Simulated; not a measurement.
**Run report: CH7AlClN, single-point calculation**

System: CH7AlClN.
Method: RKS PBE0-D4/def2-TZVPP.

The geometry is the reactant side of a reaction. The reaction was set up to form Al1–H6 and N2–H5 and to break Al1–N2 and H5–H6 (atoms counted from 1 in the order of the input); sticks are drawn by distance alone. The geometry comes from this level: PBE0-D4/def2-TZVP.

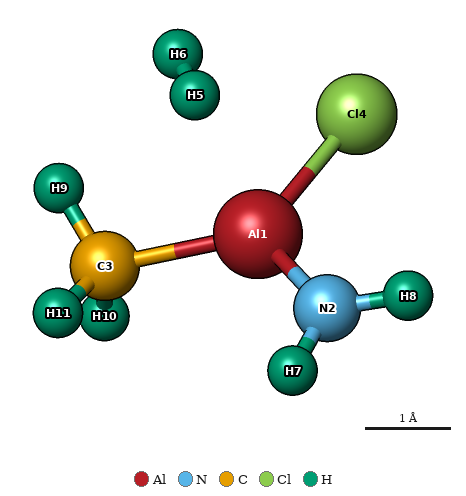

Figure 1. The structure (ball-and-stick view, seen at a tilt; atoms are numbered from 1 in the order of the input). Sticks mark near contacts. Bond lengths as drawn: Al–C 1.94 Å, Al–Cl 2.11 Å, Al–N 1.76 Å, C–H 1.09 Å, H–H 0.75 Å and H–N 1.01 Å.

### Key numbers

| quantity | value |
| --- | --- |
| outcome | converged |
| total energy | −21754.9840 eV |
| mean-field energy | −21754.8080 eV |
| dispersion energy | −0.1760 eV |
| SCF solution under orbital rotations | stable |
| HOMO | −7.53 eV |
| LUMO | 0.20 eV |
| hardware | 4 threads of Arm Neoverse V1, 23 GiB of memory available, shared host |
| wall time | 2.8 s (CPU time 10 s) |
| peak memory | 0.57 GiB |

### Input
```yaml
crystal:
  periodic: [false, false, false]
  atoms:
    - {symbol: Al, position_ang: [-0.020813, 0.646961, 0.142484]}
    - {symbol: N, position_ang: [1.715232, 0.567684, 0.435226]}
    - {symbol: C, position_ang: [-0.890769, -0.192877, -1.370401]}
    - {symbol: Cl, position_ang: [-1.118859, 1.859580, 1.474310]}
    - {symbol: H, position_ang: [-0.142314, -1.512558, 1.635301]}
    - {symbol: H, position_ang: [-0.883420, -1.408123, 1.683125]}
    - {symbol: H, position_ang: [2.374517, 0.072191, -0.141985]}
    - {symbol: H, position_ang: [2.189622, 1.039538, 1.187467]}
    - {symbol: H, position_ang: [-1.843524, -0.642248, -1.078315]}
    - {symbol: H, position_ang: [-1.110255, 0.543034, -2.149785]}
    - {symbol: H, position_ang: [-0.269315, -0.973282, -1.817328]}
basis:
  gaussian: {orbitals: def2-TZVPP}
hamiltonian: {xc: pbe0, dispersion: d4}
output: {orbitals: {seedname: orbitals}}
```

Launch command:
```bash
dft run in.yaml --threads 4 --pin off --events-out ev --progress --plain --max-ram 9574MiB
```

### The program's output
```
Functional definition: PBE0
  name "PBE0"
  cite "Adamo & Barone, J. Chem. Phys. 110, 6158 (1999) doi:10.1063/1.478522"
  cite "Perdew, Burke & Ernzerhof, Phys. Rev. Lett. 77, 3865 (1996) doi:10.1103/PhysRevLett.77.3865"
  parent pbe
  parameter a = 0.25
  parameter kappa = 0.804
  parameter beta = 0.06672455060314922
  exchange = (1 - a)*pbe_x(kappa = kappa, mu = beta*pi^2/3) + a*exact_x
  correlation = pbe_c(beta = beta)
1373 factors; their error is unknown
mean field evaluation 1: about -21742.4727 eV, gradient 7.8e1 eV
mean field evaluation 2: about -21729.4500 eV, gradient 1.0e2 eV
mean field evaluation 4: about -21754.6733 eV, gradient 6.5e0 eV
mean field evaluation 8: about -21754.7666 eV, gradient 5.1e-2 eV
mean field evaluation 16: about -21754.8080 eV, gradient 7.9e-5 eV
mean field -21754.80800994 eV, -799.4744484267 hartree, gradient 7.9e-5 eV, S^2 0.000000; 0 other end points of the search recorded, 0 dependent functions left out
reference -21754.80804407 eV, -799.4744496809 hartree; 25, 25 occupied and 219, 219 virtual orbitals, 1373 factors
Total energy: -21754.98404933 eV, -799.4809177551 hartree
```

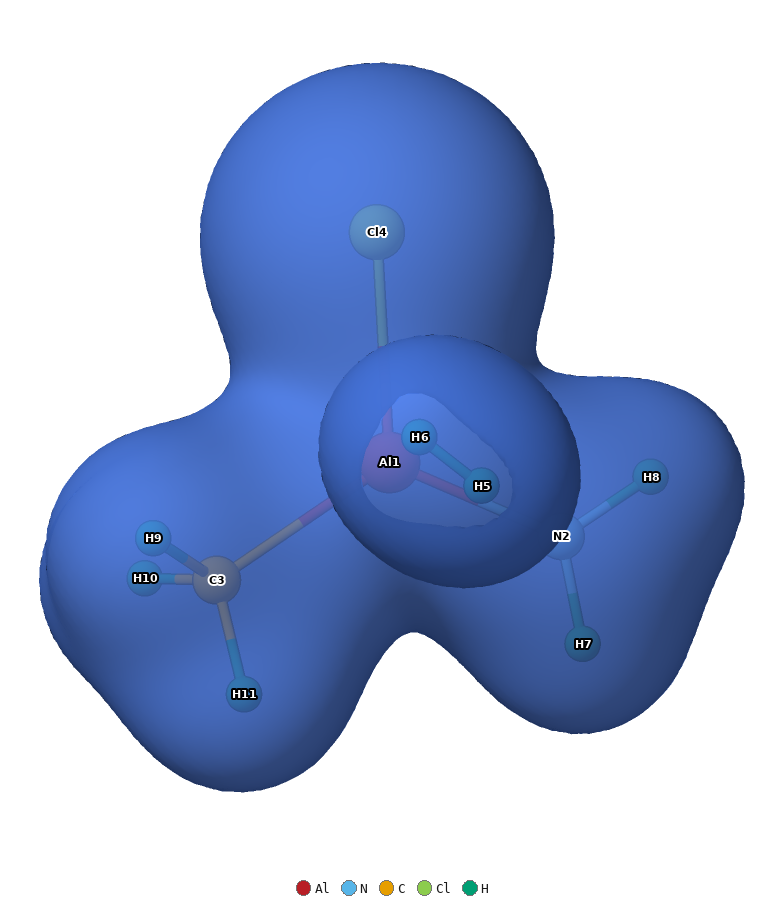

Figure 2. Isosurface of the total electron density at 0.05 e/Å³ (blue), seen at an oblique angle. At this value the surface is in one piece. On the grid the lowest density along these lines, outside the cores, is 0.06 e/Å³ (Al···H, 2.63 Å), 0.76 e/Å³ (Al–N, 1.76 Å), 0.64 e/Å³ (C–Al, 1.94 Å) and 0.53 e/Å³ (Al–Cl, 2.11 Å).

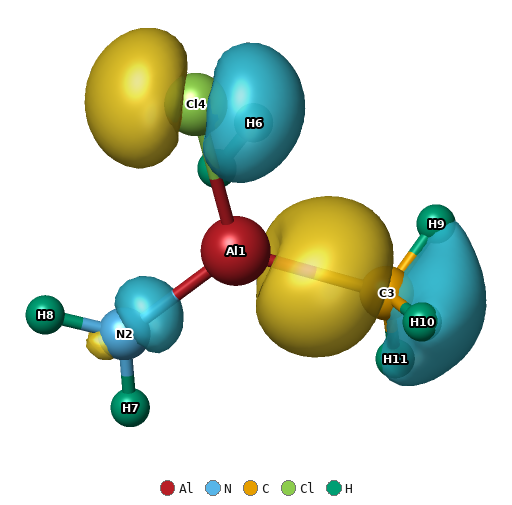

Figure 3. One frontier orbital at ±0.15 Å⁻³ᐟ² (yellow and cyan are the two phases), seen at an oblique angle. The HOMO−1, at −8.39 eV. Its weight (Hirshfeld) is mainly on C3 (35 %), Cl4 (35 %) and Al1 (15 %).

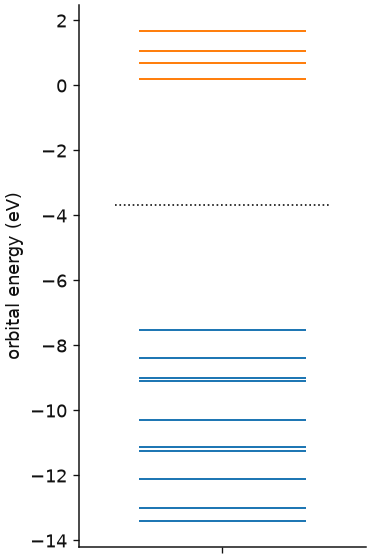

Figure 4. Orbital energies near the frontier; the dotted line parts filled from empty levels, and levels within 0.02 eV of each other stand side by side. Highest filled −7.53 eV, lowest empty 0.20 eV, 7.73 eV apart.
